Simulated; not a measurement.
# CdTe: density of states by element and shell

CdTe in the cubic space group F4̄3m, a = 6.480 Å. Computed with r²SCAN and spin–orbit coupling (a plane-wave cutoff of 500 eV and 8 × 8 × 8 k-points); the density of states was taken on 14 × 14 × 14 k-points. The curves are smoothed (Gaussian, σ = 0.19 eV). Zero is the top of the valence band. Much of the empty weight without a curve is what the projection leaves unassigned; the run counts them as Cd 5p, though other empty shells have a part in them.

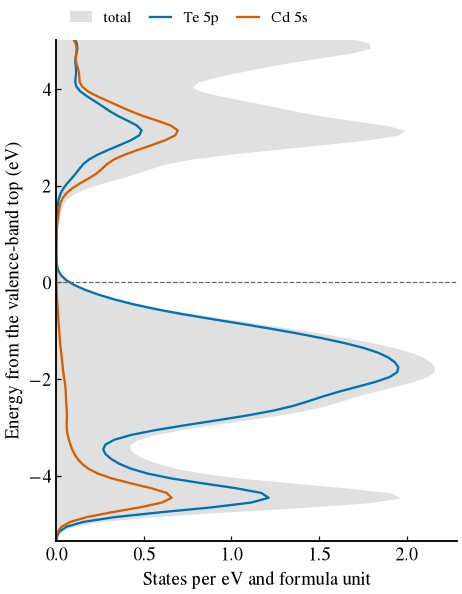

At the top of the valence band, within 1 eV of its edge, the states are almost purely Te 5p (91 %). The gap is 1.0 eV wide. The tallest filled peak in the plot stands near −1.8 eV and is nearly all Te 5p (90 %).

r²SCAN as a rule gives too small a gap.

The run (SCF and DOS, r2SCAN, spin-orbit, CdTe, 2 atoms, k-mesh 8×8×8, cutoff 500 eV, dense mesh 14×14×14) took 35 s on 4 threads of Arm Neoverse V2, shared host.
